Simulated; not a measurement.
# AlN (F-43m): Sb_Al, q = +2

Wanted: the geometry of Sb_Al at charge +2 in AlN (F-43m), and the states that it brings. We take a cell of 54 host atoms with 1 Al taken out and 1 Sb put in.

Method: plane-wave PAW DFT, r2SCAN; relaxation and single points of a defect supercell at fixed charge in a uniform background.

## 1. Set-up

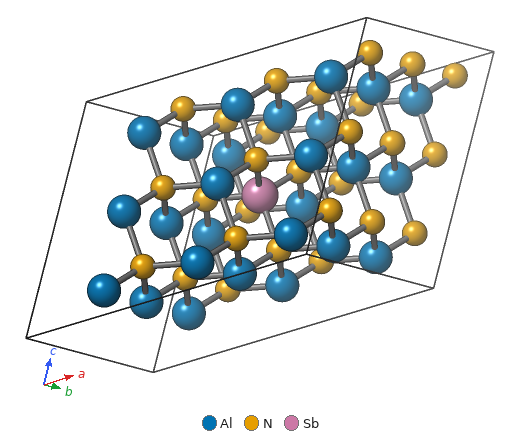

Start, viewed slightly off an axis; aluminium blue, nitrogen orange, antimony pink.

The cell holds 54 atoms: 26 Al, 27 N and 1 Sb. Cell: a = 9.269 Å, b = 9.269 Å, c = 9.269 Å, α = 60.0°, β = 60.0°, γ = 60.0°. It derives from AlN (space group F-43m). Nearest the centre at fractional (0.333, 0.667, 0.667): Sb35 at 0.00 Å, N34 at 1.89 Å, N30 at 1.89 Å, N18 at 1.89 Å, N36 at 1.89 Å, Al23 at 3.09 Å, Al31 at 3.09 Å, Al5 at 3.09 Å. The cell carries charge +2.

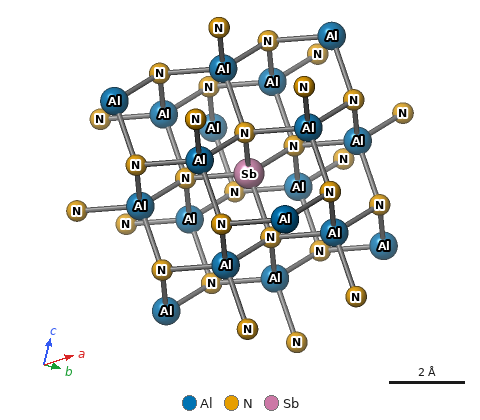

The atoms within 5 Å of the centre.

Coordinates:

```xyz
54
Lattice="0.0000 6.5542 6.5542 6.5542 0.0000 6.5542 6.5542 6.5542 0.0000" Properties=species:S:1:pos:R:3 pbc="T T T"
Al    0.0000    0.0000    0.0000
N     1.0924    1.0924    1.0924
Al    2.1847    2.1847    0.0000
N     3.2771    3.2771    1.0924
Al    4.3695    4.3695    0.0000
N     5.4618    5.4618    1.0924
Al    2.1847    0.0000    2.1847
N     3.2771    1.0924    3.2771
Al    4.3695    2.1847    2.1847
N     5.4618    3.2771    3.2771
Al    6.5542    4.3695    2.1847
N     7.6466    5.4618    3.2771
Al    4.3695    0.0000    4.3695
N     5.4618    1.0924    5.4618
Al    6.5542    2.1847    4.3695
N     7.6466    3.2771    5.4618
Al    8.7389    4.3695    4.3695
N     9.8313    5.4618    5.4618
Al    0.0000    2.1847    2.1847
N     1.0924    3.2771    3.2771
Al    2.1847    4.3695    2.1847
N     3.2771    5.4618    3.2771
Al    4.3695    6.5542    2.1847
N     5.4618    7.6466    3.2771
Al    2.1847    2.1847    4.3695
N     3.2771    3.2771    5.4618
Al    4.3695    4.3695    4.3695
N     5.4618    5.4618    5.4618
Al    6.5542    6.5542    4.3695
N     7.6466    7.6466    5.4618
Al    4.3695    2.1847    6.5542
N     5.4618    3.2771    7.6466
Al    6.5542    4.3695    6.5542
N     7.6466    5.4618    7.6466
Sb    8.7389    6.5542    6.5542
N     9.8313    7.6466    7.6466
Al    0.0000    4.3695    4.3695
N     1.0924    5.4618    5.4618
Al    2.1847    6.5542    4.3695
N     3.2771    7.6466    5.4618
Al    4.3695    8.7389    4.3695
N     5.4618    9.8313    5.4618
Al    2.1847    4.3695    6.5542
N     3.2771    5.4618    7.6466
Al    4.3695    6.5542    6.5542
N     5.4618    7.6466    7.6466
Al    6.5542    8.7389    6.5542
N     7.6466    9.8313    7.6466
Al    4.3695    4.3695    8.7389
N     5.4618    5.4618    9.8313
Al    6.5542    6.5542    8.7389
N     7.6466    7.6466    9.8313
Al    8.7389    8.7389    8.7389
N     9.8313    9.8313    9.8313
```

Known beforehand: the electronic dielectric constant, 4.64, and the static one, 8.51, computed on the host (DFPT, PBEsol, on the r2SCAN cell), and a cell off the functional's own equilibrium shifts the ionic part.

The cell's shortest repeat is 9.3 Å.

## 2. Relaxing the atoms, r2SCAN

Random displacements of about 0.05 Å break the site symmetry at the start, so that the relaxation can reach a distorted minimum if there is one. Forces are taken at one point at (¼, ¼, ¼). The cell holds 2 electrons fewer than the neutral one, with a uniform background that keeps it neutral on the whole.

File qp2.relax/input.yaml:

```yaml
crystal:
  lattice:
    - [0.0, 6.55418986, 6.55418986]
    - [6.55418986, 0.0, 6.55418986]
    - [6.55418986, 6.55418986, 0.0]
  atoms:
    - { symbol: Al, position: [0.0, 0.0, 0.0] }
    - { symbol: "N", position: [0.08333333, 0.08333333, 0.08333333] }
    - { symbol: Al, position: [0.0, 0.0, 0.33333333] }
    - { symbol: "N", position: [0.08333333, 0.08333333, 0.41666667] }
    - { symbol: Al, position: [0.0, 0.0, 0.66666667] }
    - { symbol: "N", position: [0.08333333, 0.08333333, 0.75] }
    - { symbol: Al, position: [0.0, 0.33333333, 0.0] }
    - { symbol: "N", position: [0.08333333, 0.41666667, 0.08333333] }
    - { symbol: Al, position: [0.0, 0.33333333, 0.33333333] }
    - { symbol: "N", position: [0.08333333, 0.41666667, 0.41666667] }
    - { symbol: Al, position: [0.0, 0.33333333, 0.66666667] }
    - { symbol: "N", position: [0.08333333, 0.41666667, 0.75] }
    - { symbol: Al, position: [0.0, 0.66666667, 0.0] }
    - { symbol: "N", position: [0.08333333, 0.75, 0.08333333] }
    - { symbol: Al, position: [0.0, 0.66666667, 0.33333333] }
    - { symbol: "N", position: [0.08333333, 0.75, 0.41666667] }
    - { symbol: Al, position: [0.0, 0.66666667, 0.66666667] }
    - { symbol: "N", position: [0.08333333, 0.75, 0.75] }
    - { symbol: Al, position: [0.33333333, 0.0, 0.0] }
    - { symbol: "N", position: [0.41666667, 0.08333333, 0.08333333] }
    - { symbol: Al, position: [0.33333333, 0.0, 0.33333333] }
    - { symbol: "N", position: [0.41666667, 0.08333333, 0.41666667] }
    - { symbol: Al, position: [0.33333333, 0.0, 0.66666667] }
    - { symbol: "N", position: [0.41666667, 0.08333333, 0.75] }
    - { symbol: Al, position: [0.33333333, 0.33333333, 0.0] }
    - { symbol: "N", position: [0.41666667, 0.41666667, 0.08333333] }
    - { symbol: Al, position: [0.33333333, 0.33333333, 0.33333333] }
    - { symbol: "N", position: [0.41666667, 0.41666667, 0.41666667] }
    - { symbol: Al, position: [0.33333333, 0.33333333, 0.66666667] }
    - { symbol: "N", position: [0.41666667, 0.41666667, 0.75] }
    - { symbol: Al, position: [0.33333333, 0.66666667, 0.0] }
    - { symbol: "N", position: [0.41666667, 0.75, 0.08333333] }
    - { symbol: Al, position: [0.33333333, 0.66666667, 0.33333333] }
    - { symbol: "N", position: [0.41666667, 0.75, 0.41666667] }
    - { symbol: Sb, position: [0.33333333, 0.66666667, 0.66666667] }
    - { symbol: "N", position: [0.41666667, 0.75, 0.75] }
    - { symbol: Al, position: [0.66666667, 0.0, 0.0] }
    - { symbol: "N", position: [0.75, 0.08333333, 0.08333333] }
    - { symbol: Al, position: [0.66666667, 0.0, 0.33333333] }
    - { symbol: "N", position: [0.75, 0.08333333, 0.41666667] }
    - { symbol: Al, position: [0.66666667, 0.0, 0.66666667] }
    - { symbol: "N", position: [0.75, 0.08333333, 0.75] }
    - { symbol: Al, position: [0.66666667, 0.33333333, 0.0] }
    - { symbol: "N", position: [0.75, 0.41666667, 0.08333333] }
    - { symbol: Al, position: [0.66666667, 0.33333333, 0.33333333] }
    - { symbol: "N", position: [0.75, 0.41666667, 0.41666667] }
    - { symbol: Al, position: [0.66666667, 0.33333333, 0.66666667] }
    - { symbol: "N", position: [0.75, 0.41666667, 0.75] }
    - { symbol: Al, position: [0.66666667, 0.66666667, 0.0] }
    - { symbol: "N", position: [0.75, 0.75, 0.08333333] }
    - { symbol: Al, position: [0.66666667, 0.66666667, 0.33333333] }
    - { symbol: "N", position: [0.75, 0.75, 0.41666667] }
    - { symbol: Al, position: [0.66666667, 0.66666667, 0.66666667] }
    - { symbol: "N", position: [0.75, 0.75, 0.75] }
  host:
    repeats: [3, 3, 3]
    atoms:
      - { symbol: Al, position: [0.0, 0.0, 0.0] }
      - { symbol: "N", position: [0.25, 0.25, 0.25] }
total_charge: 2
basis:
  ecutwfc: 500
  xc_grid: 2
hamiltonian:
  xc: r2scan
  pseudopotentials: { kind: paw, paw: { folder: soft_1 } }
kpoints:
  mp_grid: { grid: [1, 1, 1], shift: [0.25, 0.25, 0.25] }
scf:
  occupations: { method: fixed }
  max_iter: 100
output:
  forces: true
  charged_corrections:
    epsilon: 4.64
    static_epsilon: 8.51
    defect_position: [0.333333, 0.666667, 0.666667]
relax:
  f_tol: 0.02
  max_steps: 80
  random_displacement: { amplitude: 0.05, seed: 112 }
checkpoint:
  write: "../qp2.relax.run"
  compress: false
  write_wavefunctions: true
  write_every: 100000
```

Launch:

```sh
dft run input.yaml --threads 4 --pin off --max-ram 7536MiB --backend cpu --events-out ev --progress --plain --runs-dir out
```

Numbers of over 12 decimals in the logs are rounded to 6 here.

Log:

```text
[... repeated set-up lines and file paths are left out, and long positions are rounded to six places ...]
Engine: dft, aarch64-unknown-linux-gnu
Pseudopotentials: kind: paw
Pseudopotential: Al, paw, valence charge 3, recommended cutoff 500 eV (meta_gga), soft_1/Al.paw
Pseudopotential: N, paw, valence charge 5, recommended cutoff 500 eV (meta_gga), soft_1/N.paw
Pseudopotential: Sb, paw, valence charge 15, recommended cutoff 500 eV (meta_gga), soft_1/Sb.paw
Functional definition: r2SCAN
  parameter k0 = 0.174
  parameter k1 = 0.065
  parameter a1 = 4.9479
  exchange = r2scan_x(k0 = k0, k1 = k1, a1 = a1)
  correlation = r2scan_c
Crystal: 54 atoms, lattice volume = 563.102 Å³
Basis set: ecut = 500 eV, 14331 PW (Γ), exchange–correlation on 144×144×144 points (8 copies of the dense FFT grid, shifted against one another)
Bands: 167, of which v1, the nominal top of the filled ones, is band 113 counted from 1 (112 counted from 0)
Symmetry: 1 space group operations
k-points: 1
Non-local potential: Al, projectors of the file, l = 0: 2, l = 1: 2, l = 2: 1
Non-local potential: N, projectors of the file, l = 0: 2, l = 1: 2, l = 2: 1
Non-local potential: Sb, projectors of the file, l = 0: 2, l = 1: 2, l = 2: 2, l = 3: 1
PAW form: soft (Blöchl's): semilocal exchange-correlation on the pseudo side does not see the compensation charge
PAW frozen core: Al, regenerated for the run's functional (the file was generated under x = pbe(κ = 0.804, μ = 0.219515), c = pbe(β = 0.066725))
PAW frozen core: N, regenerated for the run's functional (the file was generated under x = pbe(κ = 0.804, μ = 0.219515), c = pbe(β = 0.066725))
PAW frozen core: Sb, regenerated for the run's functional (the file was generated under x = pbe(κ = 0.804, μ = 0.219515), c = pbe(β = 0.066725))
PAW one-centre angular grid: Al, 302 points (default); XC on 160 Gauss nodes
PAW one-centre angular grid: N, 302 points (default); XC on 160 Gauss nodes
PAW one-centre angular grid: Sb, 590 points (default); XC on 160 Gauss nodes
Initial density: superposition of atomic densities (chi_scale 0.1, normalization cell, long waves kept (reshape's long-wave potential 0.13 eV rms))
Initial wavefunctions: pseudopotential atomic-orbital guess
Functional: x = r2scan, c = r2scan; τ floored in thin density (d = 2e-4 eV/Å³)
SCF iter   1: F=—  HF=-31069.751301 eV  |F-HF|=—  |Δ(HF+E_count)|=         —  Δρ=1.46e-1  dr2=1.47e2  dr2_τ=1.58e1  ethr=3.10e-3  ⟨swp⟩=5.0  Hψ=680  notcnv=0  defer=51
preconditioner: auto → Resta (q_TF=auto, 2.343 Å⁻¹)  ε∞=3.2  [insulator: Δε(μ)=5.081 eV  Ē_g=15.359 eV  n_scr=112 (ndim 8)  ℏωp=23.0 eV  f_vac=0.000  ε∞_Penn≈3.2]
SCF iter   2: F=—  HF=-31032.047484 eV  |F-HF|=—  |Δ(HF+E_count)|=    3.77e1  Δρ=4.92e-2  dr2=9.60e0  dr2_τ=3.19e0  ethr=3.10e-3  ⟨swp⟩=3.0  Hψ=326  notcnv=0  defer=51
SCF iter   3: F=—  HF=-31034.619273 eV  |F-HF|=—  |Δ(HF+E_count)|=    2.57e0  Δρ=2.51e-2  dr2=2.31e0  dr2_τ=1.21e-1  ethr=3.10e-3  ⟨swp⟩=3.0  Hψ=291  notcnv=0  defer=51
SCF iter   4: F=—  HF=-31034.905073 eV  |F-HF|=—  |Δ(HF+E_count)|=   2.86e-1  Δρ=2.89e-3  dr2=3.82e-2  dr2_τ=6.10e-3  ethr=1.02e-3  ⟨swp⟩=3.0  Hψ=233  notcnv=0  defer=51
SCF iter   5: F=—  HF=-31034.903363 eV  |F-HF|=—  |Δ(HF+E_count)|=   1.71e-3  Δρ=1.02e-3  dr2=5.04e-3  dr2_τ=9.46e-4  ethr=1.69e-5  ⟨swp⟩=3.0  Hψ=286  notcnv=0  defer=52
SCF iter   6: F=—  HF=-31034.903158 eV  |F-HF|=—  |Δ(HF+E_count)|=   2.05e-4  Δρ=2.38e-4  dr2=3.35e-4  dr2_τ=2.39e-5  ethr=2.23e-6  ⟨swp⟩=2.0  Hψ=227  notcnv=0  defer=52
SCF iter   7: F=—  HF=-31034.903249 eV  |F-HF|=—  |Δ(HF+E_count)|=   9.08e-5  Δρ=7.95e-5  dr2=3.27e-5  dr2_τ=4.87e-6  ethr=1.48e-7  ⟨swp⟩=2.0  Hψ=225  notcnv=0  defer=52
SCF iter   8: F=-31034.903247 eV  HF=-31034.903248 eV  |F-HF|=8.19e-7  |Δ(HF+E_count)|=   1.63e-6  Δρ=2.38e-5  dr2=2.57e-6  dr2_τ=4.68e-7  ethr=4.42e-9  ⟨swp⟩=4.0  Hψ=505  notcnv=0
SCF 1 converged in 8 iterations: F = -31034.903247 eV  dr2 = 2.57e-6
  greatest PAW one-centre occupation: 0.996 electrons in one spin orbital (limit 2), on the Sb atom at site 34 (counted from 0), in its partial waves of l = 2
relax step   1: F+E_penalty+E_count = -31034.90324676 eV  Δ(F+E_penalty+E_count) = +0.000e0 eV  max|allowed force component| = 2.324e0 eV/Å  Δτ_max = 0.0000 Å  (8 SCF iters, dr2 threshold 1.00e-5 eV, accepted)
[... the SCF cycles and remarks between the steps are left out from here to the last step ...]
relax step   2: F+E_penalty+E_count = -31037.08146147 eV  Δ(F+E_penalty+E_count) = -2.178e0 eV  max|allowed force component| = 1.274e0 eV/Å  Δτ_max = 0.1085 Å  (6 SCF iters, dr2 threshold 1.00e-4 eV, accepted)
relax step   3: F+E_penalty+E_count = -31037.54936781 eV  Δ(F+E_penalty+E_count) = -4.679e-1 eV  max|allowed force component| = 1.466e-1 eV/Å  Δτ_max = 0.0421 Å  (5 SCF iters, dr2 threshold 1.00e-4 eV, accepted)
relax step   4: F+E_penalty+E_count = -31037.52386925 eV  Δ(F+E_penalty+E_count) = +2.550e-2 eV  max|allowed force component| = 3.100e-1 eV/Å  Δτ_max = 0.0484 Å  (6 SCF iters, dr2 threshold 1.34e-6 eV, rejected (line search))
SCF iter   1: F=—  HF=-31037.554362 eV  |F-HF|=—  |Δ(HF+E_count)|=         —  Δρ=2.90e-3  dr2=2.91e-2  dr2_τ=7.29e-2  ethr=1.23e-4  ⟨swp⟩=5.0  Hψ=339  notcnv=0  defer=51
SCF iter   2: F=—  HF=-31037.553934 eV  |F-HF|=—  |Δ(HF+E_count)|=   4.28e-4  Δρ=1.36e-3  dr2=6.96e-3  dr2_τ=4.51e-4  ethr=1.29e-5  ⟨swp⟩=3.0  Hψ=292  notcnv=0  defer=52
SCF iter   3: F=—  HF=-31037.553160 eV  |F-HF|=—  |Δ(HF+E_count)|=   7.74e-4  Δρ=4.41e-4  dr2=9.28e-4  dr2_τ=1.87e-4  ethr=3.08e-6  ⟨swp⟩=2.0  Hψ=232  notcnv=0  defer=52
SCF iter   4: F=—  HF=-31037.553148 eV  |F-HF|=—  |Δ(HF+E_count)|=   1.18e-5  Δρ=1.43e-4  dr2=6.68e-5  dr2_τ=6.72e-6  ethr=4.11e-7  ⟨swp⟩=2.0  Hψ=230  notcnv=0  defer=50
SCF iter   5: F=—  HF=-31037.552954 eV  |F-HF|=—  |Δ(HF+E_count)|=   1.94e-4  Δρ=3.53e-5  dr2=6.32e-6  dr2_τ=4.98e-7  ethr=2.95e-8  ⟨swp⟩=2.0  Hψ=214  notcnv=0  defer=50
SCF iter   6: F=—  HF=-31037.552955 eV  |F-HF|=—  |Δ(HF+E_count)|=   1.19e-6  Δρ=1.08e-5  dr2=6.09e-7  dr2_τ=1.01e-7  ethr=2.80e-9  ⟨swp⟩=2.0  Hψ=230  notcnv=0  defer=50
SCF iter   7: F=-31037.552955 eV  HF=-31037.552955 eV  |F-HF|=1.77e-8  |Δ(HF+E_count)|=   1.65e-8  Δρ=3.64e-6  dr2=4.41e-8  dr2_τ=5.31e-9  ethr=4.42e-11  ⟨swp⟩=4.0  Hψ=505  notcnv=0
SCF 5 converged in 7 iterations: F = -31037.552955 eV  dr2 = 4.41e-8
relax step   5: F+E_penalty+E_count = -31037.55295535 eV  Δ(F+E_penalty+E_count) = -3.588e-3 eV  max|allowed force component| = 1.800e-2 eV/Å  Δτ_max = 0.0074 Å  (7 SCF iters, accepted)
NSCF: frozen V_eff on 1 k-points
the band table was solved once a step of the walk had ended and its energy, with any forces and stress, was formed, with the checks that follow a solve (990 applications of the Hamiltonian). They found nothing against the state; [...]
iter 1 solved again at ethr=1.95e-11 eV; its pass at ethr=3.10e-3 eV (dr2=4.41e-8 eV) is discarded
SCF iter   1: F=—  HF=-31037.552955 eV  |F-HF|=—  |Δ(HF+E_count)|=         —  Δρ=3.64e-6  dr2=4.41e-8  dr2_τ=5.31e-9  ethr=1.95e-11  ⟨swp⟩=1.0  Hψ=467  notcnv=0
SCF iter   2: F=-31037.552955 eV  HF=-31037.552955 eV  |F-HF|=8.05e-9  |Δ(HF+E_count)|=   1.97e-8  Δρ=1.93e-6  dr2=1.15e-8  dr2_τ=6.25e-10  ethr=1.95e-11  ⟨swp⟩=3.0  Hψ=397  notcnv=0
SCF 6 converged in 2 iterations: F = -31037.552955 eV  dr2 = 1.15e-8
NSCF: frozen V_eff on 1 k-points
the band table was solved once a step of the walk had ended and its energy, with any forces and stress, was formed, with the checks that follow a solve (654 applications of the Hamiltonian). They found nothing against the state; [...]
SCF converged after 2 iterations
Free energy (F): -31037.552955 eV
Harris-Foulkes:  -31037.552955 eV  (|F-HF|=8.05e-9)
Internal energy: -31037.552955 eV  (E = F + TS)
E sigma→0 (E₀):  -31037.552955 eV
Fermi energy:    7.152006 eV
--- Per-component energies (eV) ---
  E_band       = 154.610268
  E_kinetic    = 4383.721825
  E_local      = -7783.765505  (includes V_loc(G=0)·N_el)
  E_nonlocal   = 1558.563335
  E_hartree    = 3039.909334
  E_xc         = -2636.297320
  E_vxc        = -3218.724312  (∫ρ·V_xc dr)
  E_paw        = -20430.751860  (= ΣΔE_a)
  E_vpaw       = -1037.029353  (= ΣTr[D̂ρ^β])
  E_aug_tail   = -0.000141  (compensation charges beyond the density's cutoff)
  E_vtau       = 172.025748  (kinetic-family band-sum trace: ∫τ·v_τ [+ j·A + Jᵃ·Aᵃ] dr)
  E_ewald      = -9167.077620
  E_core_change = -1.855003  (= ΣΔE_core)
  E_smearing   = -0.000000  (= −TS)
  E_closure    = -0.000000  (closes the sum)
  E_deformation_potential = 35.121709  (in the stress; not in F)
  Σ components = -31037.552955   (vs F -31037.552955, Δ=0.00e0)
--- Forces (eV/Å), atoms counted from 1 ---
  atom   1  Al     0.00312373    -0.00773745    -0.00734796
  atom   2  N      0.00076467    -0.00222354    -0.00268459
  [... 2 atoms left out ...]
  atom   5  Al     0.00839936    -0.00449572     0.01112877
  [... 7 atoms left out ...]
  atom  13  Al     0.01221208     0.00200116    -0.00302529
  [... 4 atoms left out ...]
  atom  18  N     -0.01085799     0.00605207     0.00717940
  [... 4 atoms left out ...]
  atom  23  Al    -0.00112277     0.00856997     0.00017400
  [... 6 atoms left out ...]
  atom  30  N      0.00927765    -0.00174563     0.00817059
  atom  31  Al     0.00240140    -0.00251572     0.00080785
  [... 2 atoms left out ...]
  atom  34  N      0.00564736     0.00400212    -0.00472818
  atom  35  Sb    -0.00256706    -0.00311585     0.01001430
  atom  36  N     -0.00044530     0.00018322     0.00068366
  [... 16 atoms left out ...]
  atom  53  Al     0.00758173    -0.01200180    -0.00241913
  [... 1 atom left out ...]
  max |Σ_I F_I| component: 3.27e-2 eV/Å
--- Charged-cell corrections in eV (Makov–Payne, q = +2.000 e, ε = 8.510) ---
  F (periodic)     = -31037.552955  (uncorrected; the corrections below are reported, never added to it)
  E_corr1          = +1.183667  (monopole, q²α_M/2εL)
  F Makov-Payne    = -31036.369288  (F + E_corr1; no measured alignment; for a localised charge, not one spread in a band: unchecked)
  no potential alignment in this run, which stands beside a crystal: run the host's input off dft write-host-input, and read the two finished runs by dft place-levels (neither reads a slab, a wire or a sheet, whose cell leaves a vacuum)
--- Band table (eV) ---
  k-point 0: bands = ["-22.7548", "-22.7547", "-22.7533", "-22.6112", [... 159 left out ...] "18.3000", "18.3016", "18.8226", "18.9386"]
--- Relaxed structure (5 steps of the walk, 4 accepted, 0 SCFs on fresh bases) ---
  F+E_penalty+E_count = -31037.55295535 eV   max|allowed force component| = 1.800e-2 eV/Å
  atoms:
    - { symbol: Al, position: [-0.000920, -0.000322, 0.001164] }
    - { symbol: N, position: [0.083642, 0.082317, 0.083784] }
    [... 2 atoms left out ...]
    - { symbol: Al, position: [-0.005002, 0.007704, 0.664917] }
    [... 7 atoms left out ...]
    - { symbol: Al, position: [-0.004945, 0.663400, 0.009186] }
    [... 4 atoms left out ...]
    - { symbol: N, position: [0.073300, 0.752154, 0.753628] }
    [... 4 atoms left out ...]
    - { symbol: Al, position: [0.331090, 0.008571, 0.665026] }
    [... 6 atoms left out ...]
    - { symbol: N, position: [0.419730, 0.405642, 0.753578] }
    - { symbol: Al, position: [0.331153, 0.663565, 0.009995] }
    [... 2 atoms left out ...]
    - { symbol: N, position: [0.419689, 0.752120, 0.407227] }
    - { symbol: Sb, position: [0.333747, 0.666070, 0.667678] }
    - { symbol: N, position: [0.420939, 0.753351, 0.754825] }
    [... 16 atoms left out ...]
    - { symbol: Al, position: [0.676192, 0.663521, 0.665029] }
    [... 1 atom left out ...]
```

Elapsed: 47 s, on 4 threads of Arm Neoverse V1, shared host; peak memory 1.2 GiB.

(Part 1 of 2 ends here.)

[Logs are printed without paths, hosts, clocks, repeated set-up lines and the standing remarks that a program may print on its own settings, such as how far it seeks lower states.]

[Hosts, paths, dates, database ids (printed as entryN), source tags and the programs' standing remarks are cut or masked in the printed files.]

[A defect's name tells the site on which it was built; relaxed atoms can leave that site.]

[For some hosts the program warned that the k-mesh of the response run may be too coarse for force constants and the static dielectric constant; such warnings are not shown here.]
